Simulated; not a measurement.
Geometry relaxation, with input and output: PtSe2 (part 1 of 2)

PtSe2 (P-3m1, 3 atoms in the cell), computed with DFT PBE+D3(BJ), scalar-relativistic, plane waves, PAW, no spin polarisation.

The structure derives from an entry of the Crystallography Open Database. It belongs to a series of runs on one base structure; here: relaxed at 16 GPa. Figures and captions count atoms from 1; the log counts them from 0 in places.

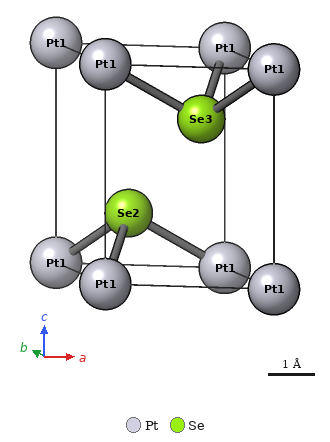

The structure as given in the input (ball-and-stick view of the cell of the calculation, seen slightly off an axis; atoms are numbered from 1 in the order of the input). Near neighbours in the crystal (not all of them lie inside the picture): Pt has 6 Se at 2.53 Å; Se has 3 Pt at 2.53 Å.

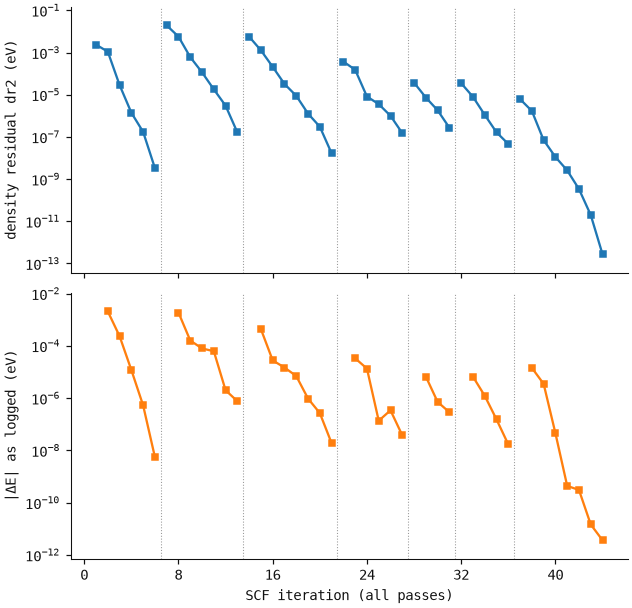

Convergence of the self-consistent field: density residual dr2 and size of the energy change against the SCF iteration. The dotted lines part the SCF passes of the relaxation: geometry steps, rejected trials and re-solves on a re-selected basis. The 7 passes take 4 to 8 iterations each, 44 in all.

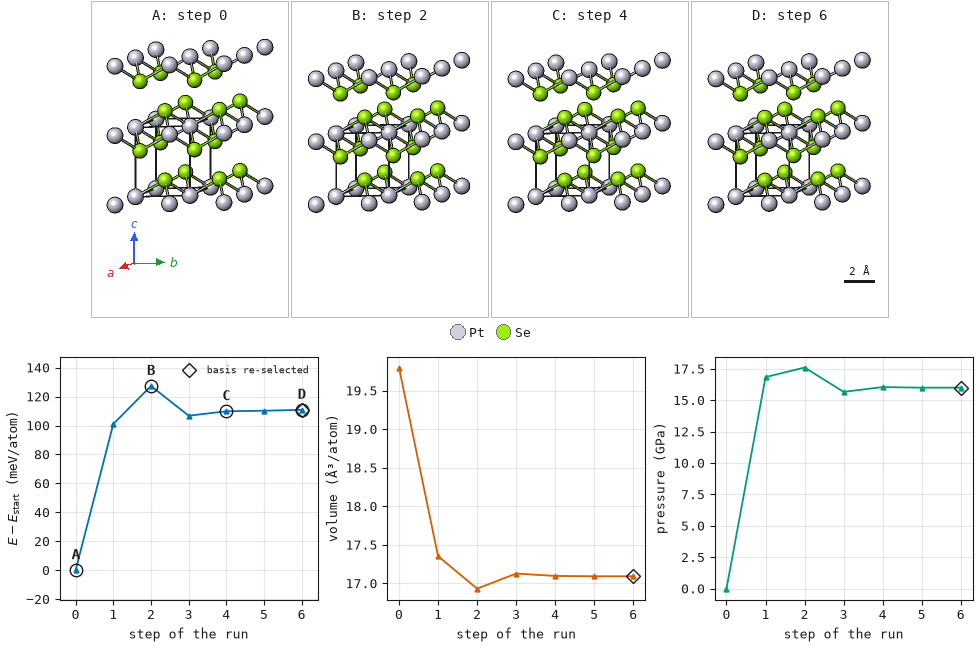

Frames of the relaxation (ball-and-stick view of the cell of the calculation, repeated 2 × 2 × 2, seen slightly off an axis) above the curves, on which the letters mark them (the first geometry is step 0 here and step 1 in the log).

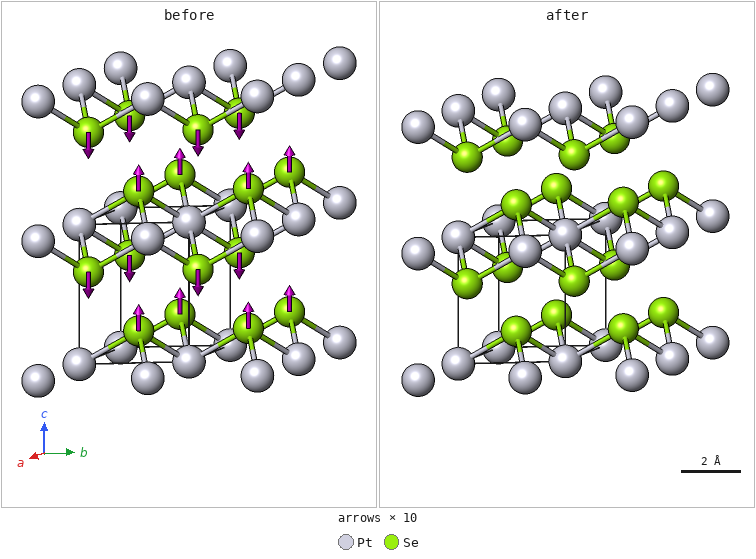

Before (left) and after (right) the relaxation, at one scale (ball-and-stick view of the cell of the calculation, repeated 2 × 2 × 2, seen slightly off an axis). The pink arrows give the displacements (without the part carried along by the change of the cell), magnified 10 times. The largest moves relative to the cell, 0.094 Å, are those of Se2 and Se3. Pt stays in place. The drawn cell changes as follows: a = b 3.772 → 3.683 Å (−2.4 %), c 4.821 → 4.366 Å (−9.4 %); the volume changes by −13.7 %. Distances before and after: Pt1–Se2 2.527 → 2.469 Å. The space group stays P-3m1 (No. 164). The energy rises by 110 meV per atom in 5 geometry steps. With the target pressure of 16 GPa, the enthalpy E + pV changes by −160 meV per atom. Largest force component: 0.00016 eV/Å at the start, 0.00053 eV/Å at the end. The pressure goes from 0.00 to 16.00 GPa. A last SCF at the same geometry on a re-selected plane-wave basis shifts the energy by +0.6 meV per atom. (Atoms are counted from 1 in the order of the input.)

These pictures come from the run below.

Input:
```yaml
crystal:
  lattice:
    - [3.7719619704, 0.0, 0.0]
    - [-1.8859809852, 3.2666148885, 0.0]
    - [0.0, 0.0, 4.8206041294]
  atoms:
    - { symbol: Pt, position: [0.0, 0.0, 0.0] }
    - { symbol: Se, position: [0.3333333333, 0.6666666667, 0.2657851324] }
    - { symbol: Se, position: [0.6666666667, 0.3333333333, 0.7342148676] }
basis:
  ecutwfc: 420
kpoints:
  mp_grid: { grid: [12, 12, 10] }
hamiltonian:
  xc: pbe
  dispersion: d3bj
scf:
  occupations: { method: fermi_dirac, width: 0.15 }
output:
  forces: true
  stress: true
  eigenvalues: true
relax:
  adjacent_minimum: "off"
  f_tol: 0.001
  max_steps: 60
  cell: { stress_tol: 0.02, p_target: 16.0 }
```

Command:
```bash
dft run input.yaml --threads 1 --pin off --max-ram 3072MiB --backend cpu --events-out ev --progress --plain --runs-dir out
```

Log:
```
band count auto-derived: 31 (N_el = 50.0; filled up to band 25; 30 by the electrons, moments and atoms)
Engine: dft, x86_64-unknown-linux-gnu
Pseudopotentials: kind: paw
Pseudopotential: Pt, paw, valence charge 18, recommended cutoff 420 eV (normal), Pt.paw
Pseudopotential: Se, paw, valence charge 16, recommended cutoff 420 eV (normal), Se.paw
Functional definition: PBE
  parameter kappa = 0.804
  parameter beta = 0.06672455060314922
  exchange = pbe_x(kappa = kappa, mu = beta*pi^2/3)
  correlation = pbe_c(beta = beta)
Crystal: 3 atoms, lattice volume = 59.397 Å³
Basis set: ecut = 420 eV, 1169 PW (Γ), exchange–correlation on 54×54×72 points (8 copies of the dense FFT grid, shifted against one another)
Bands: 31, of which v1, the nominal top of the filled ones, is band 25 counted from 1 (24 counted from 0)
Symmetry: 12 space group operations
Space group: P-3m1 (ITA 164), of the structure as read, at distance tolerance 3.9e-5 Å
k-points: 162 of 1440
Non-local potential: Pt, projectors of the file, l = 0: 3, l = 1: 2, l = 2: 2, l = 3: 1
Non-local potential: Se, projectors of the file, l = 0: 2, l = 1: 2, l = 2: 3, l = 3: 1
PAW form: soft (Blöchl's): semilocal exchange-correlation on the pseudo side does not see the compensation charge
PAW one-centre angular grid: Pt, 590 points (default); XC on 64 Gauss nodes
PAW one-centre angular grid: Se, 590 points (default); XC on 64 Gauss nodes
Initial density: superposition of atomic densities (neutral atoms: chi_scale 0, normalization atom), corrected by the library's trained network
Initial wavefunctions: pseudopotential atomic-orbital guess
Functional: x = pbe(κ = 0.804, μ = 0.2195149727645171), c = pbe(β = 0.06672455060314922)
SCF iter   1: F=—  HF=-23463.759249 eV  |F-HF|=—  |Δ(HF+E_count)|=         —  Δρ=2.30e-3  dr2=2.36e-3  ethr=1.77e-3  ⟨swp⟩=5.2  Hψ=19152  notcnv=0
preconditioner: auto → LDOS  [metal: Δε(μ)=0.052 eV  Ē_g=10.772 eV  σ=0.150 eV  W_gap=0.09  n_scr=22 (ndim 8)  ℏωp=22.6 eV  f_vac=0.022  D(μ)=0.74/eV (n_scr^D=2)  β→1.0]
SCF iter   2: F=—  HF=-23463.761324 eV  |F-HF|=—  |Δ(HF+E_count)|=   2.08e-3  Δρ=1.17e-3  dr2=1.10e-3  ethr=4.72e-6  ⟨swp⟩=2.0  Hψ=8932  notcnv=0
SCF iter   3: F=—  HF=-23463.761089 eV  |F-HF|=—  |Δ(HF+E_count)|=   2.35e-4  Δρ=2.37e-4  dr2=2.88e-5  ethr=2.19e-6  ⟨swp⟩=2.0  Hψ=6477  notcnv=0
SCF iter   4: F=—  HF=-23463.761077 eV  |F-HF|=—  |Δ(HF+E_count)|=   1.19e-5  Δρ=4.42e-5  dr2=1.40e-6  ethr=5.77e-8  ⟨swp⟩=2.0  Hψ=8927  notcnv=0
SCF iter   5: F=—  HF=-23463.761078 eV  |F-HF|=—  |Δ(HF+E_count)|=   5.25e-7  Δρ=1.34e-5  dr2=1.73e-7  ethr=2.80e-9  ⟨swp⟩=2.0  Hψ=6838  notcnv=0
SCF iter   6: F=-23463.761078 eV  HF=-23463.761078 eV  |F-HF|=3.08e-9  |Δ(HF+E_count)|=   5.54e-9  Δρ=2.79e-6  dr2=3.32e-9  ethr=2.00e-10  ⟨swp⟩=4.7  Hψ=18534  notcnv=0
SCF 1 converged in 6 iterations: F = -23463.761078 eV  dr2 = 3.32e-9
  greatest PAW one-centre occupation: 1.000 electrons in one spin orbital (limit 2), on the Pt atom at site 0 (counted from 0), in its partial waves of l = 0
relax step   1: F+E_penalty+E_count = -23463.76107784 eV  Δ(F+E_penalty+E_count) = +0.000e0 eV  max|allowed force component| = 1.561e-4 eV/Å  Δτ_max = 0.0000 Å  P = -0.002 GPa  Ω = 59.397 Å³  (6 SCF iters, dr2 threshold 1.00e-7 eV, accepted)
Crystal: 3 atoms, lattice volume = 52.058 Å³
Basis set: ecut = 420 eV, 999 PW (Γ), exchange–correlation on 54×54×72 points (8 copies of the dense FFT grid, shifted against one another)
Initial density: handed on by an earlier stage of this run
Initial wavefunctions: those handed on with the density
iter 1 solved again at ethr=3.83e-5 eV; its pass at ethr=3.10e-3 eV (dr2=1.92e-2 eV) is discarded
SCF iter   1: F=—  HF=-23463.459621 eV  |F-HF|=—  |Δ(HF+E_count)|=         —  Δρ=8.13e-3  dr2=1.93e-2  ethr=3.83e-5  ⟨swp⟩=1.9  Hψ=25140  notcnv=0
preconditioner: auto → Kerker (q_TF=auto, 2.710 Å⁻¹)  [metal: Δε(μ)=0.043 eV  Ē_g=11.509 eV  σ=0.150 eV  W_gap=0.07  n_scr=20 (ndim 8)  ℏωp=24.1 eV  f_vac=0.002  D(μ)=0.73/eV (n_scr^D=2)]
SCF iter   2: F=—  HF=-23463.457737 eV  |F-HF|=—  |Δ(HF+E_count)|=   1.88e-3  Δρ=4.52e-3  dr2=5.69e-3  ethr=3.83e-5  ⟨swp⟩=1.0  Hψ=5033  notcnv=0
SCF iter   3: F=—  HF=-23463.457897 eV  |F-HF|=—  |Δ(HF+E_count)|=   1.60e-4  Δρ=1.11e-3  dr2=6.06e-4  ethr=1.14e-5  ⟨swp⟩=2.8  Hψ=8838  notcnv=0
SCF iter   4: F=—  HF=-23463.457977 eV  |F-HF|=—  |Δ(HF+E_count)|=   7.94e-5  Δρ=4.19e-4  dr2=1.15e-4  ethr=1.21e-6  ⟨swp⟩=2.0  Hψ=8393  notcnv=0
SCF iter   5: F=—  HF=-23463.458039 eV  |F-HF|=—  |Δ(HF+E_count)|=   6.24e-5  Δρ=1.30e-4  dr2=1.80e-5  ethr=2.30e-7  ⟨swp⟩=3.0  Hψ=8876  notcnv=0
SCF iter   6: F=—  HF=-23463.458041 eV  |F-HF|=—  |Δ(HF+E_count)|=   2.00e-6  Δρ=6.10e-5  dr2=3.02e-6  ethr=3.60e-8  ⟨swp⟩=2.0  Hψ=8408  notcnv=0
SCF iter   7: F=-23463.458042 eV  HF=-23463.458042 eV  |F-HF|=1.66e-8  |Δ(HF+E_count)|=   7.61e-7  Δρ=1.47e-5  dr2=1.63e-7  ethr=6.00e-10  ⟨swp⟩=3.2  Hψ=20958  notcnv=0
SCF 2 converged in 7 iterations: F = -23463.458042 eV  dr2 = 1.63e-7
relax step   2: F+E_penalty+E_count = -23463.45804170 eV  Δ(F+E_penalty+E_count) = +3.030e-1 eV  max|allowed force component| = 4.165e-1 eV/Å  Δτ_max = 0.0751 Å  P = +16.841 GPa  Ω = 52.058 Å³  energy of the carried Pulay correction = +1.592e-3 eV  (7 SCF iters, dr2 threshold 3.00e-7 eV, accepted)
Crystal: 3 atoms, lattice volume = 50.796 Å³
iter 1 solved again at ethr=1.09e-5 eV; its pass at ethr=3.10e-3 eV (dr2=5.44e-3 eV) is discarded
SCF iter   1: F=—  HF=-23463.379568 eV  |F-HF|=—  |Δ(HF+E_count)|=         —  Δρ=4.51e-3  dr2=5.64e-3  ethr=1.09e-5  ⟨swp⟩=2.0  Hψ=29473  notcnv=0
preconditioner: auto → Kerker (q_TF=auto, 2.721 Å⁻¹)  [metal: Δε(μ)=0.009 eV  Ē_g=11.568 eV  σ=0.150 eV  W_gap=0.01  n_scr=20 (ndim 8)  ℏωp=24.4 eV  f_vac=0.001  D(μ)=0.69/eV (n_scr^D=2)]
SCF iter   2: F=—  HF=-23463.379133 eV  |F-HF|=—  |Δ(HF+E_count)|=   4.35e-4  Δρ=2.32e-3  dr2=1.27e-3  ethr=1.09e-5  ⟨swp⟩=1.1  Hψ=5053  notcnv=0
SCF iter   3: F=—  HF=-23463.379161 eV  |F-HF|=—  |Δ(HF+E_count)|=   2.77e-5  Δρ=6.36e-4  dr2=2.09e-4  ethr=2.54e-6  ⟨swp⟩=3.0  Hψ=8620  notcnv=0
SCF iter   4: F=—  HF=-23463.379146 eV  |F-HF|=—  |Δ(HF+E_count)|=   1.48e-5  Δρ=1.79e-4  dr2=3.23e-5  ethr=4.18e-7  ⟨swp⟩=3.0  Hψ=8904  notcnv=0
SCF iter   5: F=—  HF=-23463.379139 eV  |F-HF|=—  |Δ(HF+E_count)|=   6.98e-6  Δρ=8.81e-5  dr2=8.88e-6  ethr=6.46e-8  ⟨swp⟩=2.1  Hψ=7476  notcnv=0
SCF iter   6: F=—  HF=-23463.379138 eV  |F-HF|=—  |Δ(HF+E_count)|=   9.60e-7  Δρ=4.20e-5  dr2=1.27e-6  ethr=1.78e-8  ⟨swp⟩=2.0  Hψ=8432  notcnv=0
SCF iter   7: F=—  HF=-23463.379139 eV  |F-HF|=—  |Δ(HF+E_count)|=   2.67e-7  Δρ=2.18e-5  dr2=3.04e-7  ethr=6.00e-10  ⟨swp⟩=6.8  Hψ=24164  notcnv=0
SCF iter   8: F=-23463.379139 eV  HF=-23463.379139 eV  |F-HF|=6.61e-9  |Δ(HF+E_count)|=   1.89e-8  Δρ=5.26e-6  dr2=1.67e-8  ethr=6.00e-10  ⟨swp⟩=4.9  Hψ=20888  notcnv=0
SCF 3 converged in 8 iterations: F = -23463.379139 eV  dr2 = 1.67e-8
relax step   3: F+E_penalty+E_count = -23463.37913853 eV  Δ(F+E_penalty+E_count) = +7.890e-2 eV  max|allowed force component| = 5.025e-2 eV/Å  Δτ_max = 0.0382 Å  P = +17.601 GPa  Ω = 50.796 Å³  energy of the carried Pulay correction = +1.858e-3 eV  (8 SCF iters, dr2 threshold 3.00e-7 eV, accepted)
Crystal: 3 atoms, lattice volume = 51.383 Å³
iter 1 solved again at ethr=7.47e-7 eV; its pass at ethr=3.10e-3 eV (dr2=3.73e-4 eV) is discarded
SCF iter   1: F=—  HF=-23463.440828 eV  |F-HF|=—  |Δ(HF+E_count)|=         —  Δρ=1.07e-3  dr2=3.72e-4  ethr=7.47e-7  ⟨swp⟩=2.4  Hψ=28201  notcnv=0
preconditioner: auto → Kerker (q_TF=auto, 2.716 Å⁻¹)  [metal: Δε(μ)=0.005 eV  Ē_g=11.502 eV  σ=0.150 eV  W_gap=0.01  n_scr=20 (ndim 8)  ℏωp=24.3 eV  f_vac=0.002  D(μ)=0.67/eV (n_scr^D=2)]
SCF iter   2: F=—  HF=-23463.440794 eV  |F-HF|=—  |Δ(HF+E_count)|=   3.34e-5  Δρ=6.12e-4  dr2=1.52e-4  ethr=7.45e-7  ⟨swp⟩=1.0  Hψ=5022  notcnv=0
SCF iter   3: F=—  HF=-23463.440781 eV  |F-HF|=—  |Δ(HF+E_count)|=   1.35e-5  Δρ=1.13e-4  dr2=8.20e-6  ethr=3.04e-7  ⟨swp⟩=3.0  Hψ=9460  notcnv=0
SCF iter   4: F=—  HF=-23463.440781 eV  |F-HF|=—  |Δ(HF+E_count)|=   1.36e-7  Δρ=6.53e-5  dr2=3.59e-6  ethr=1.64e-8  ⟨swp⟩=2.0  Hψ=8338  notcnv=0
SCF iter   5: F=—  HF=-23463.440781 eV  |F-HF|=—  |Δ(HF+E_count)|=   3.42e-7  Δρ=3.27e-5  dr2=1.00e-6  ethr=7.17e-9  ⟨swp⟩=2.1  Hψ=5991  notcnv=0
SCF iter   6: F=-23463.440781 eV  HF=-23463.440781 eV  |F-HF|=6.70e-8  |Δ(HF+E_count)|=   3.76e-8  Δρ=1.12e-5  dr2=1.51e-7  ethr=6.00e-10  ⟨swp⟩=5.2  Hψ=21710  notcnv=0
SCF 4 converged in 6 iterations: F = -23463.440781 eV  dr2 = 1.51e-7
relax step   4: F+E_penalty+E_count = -23463.44078091 eV  Δ(F+E_penalty+E_count) = -6.164e-2 eV  max|allowed force component| = 2.461e-3 eV/Å  Δτ_max = 0.0110 Å  P = +15.664 GPa  Ω = 51.383 Å³  energy of the carried Pulay correction = +1.717e-3 eV  (6 SCF iters, dr2 threshold 3.00e-7 eV, accepted)
Crystal: 3 atoms, lattice volume = 51.291 Å³
iter 1 solved again at ethr=6.51e-8 eV; its pass at ethr=3.10e-3 eV (dr2=3.26e-5 eV) is discarded
```

The PBE+D3(BJ) cell relaxation behind this (3 atoms in its input) took 1.8 min of wall time on one thread of Intel Xeon Platinum 8259CL (Skylake/Cascade Lake), with a peak memory of 0.58 GiB. The host was shared with other jobs. The program was a development build.
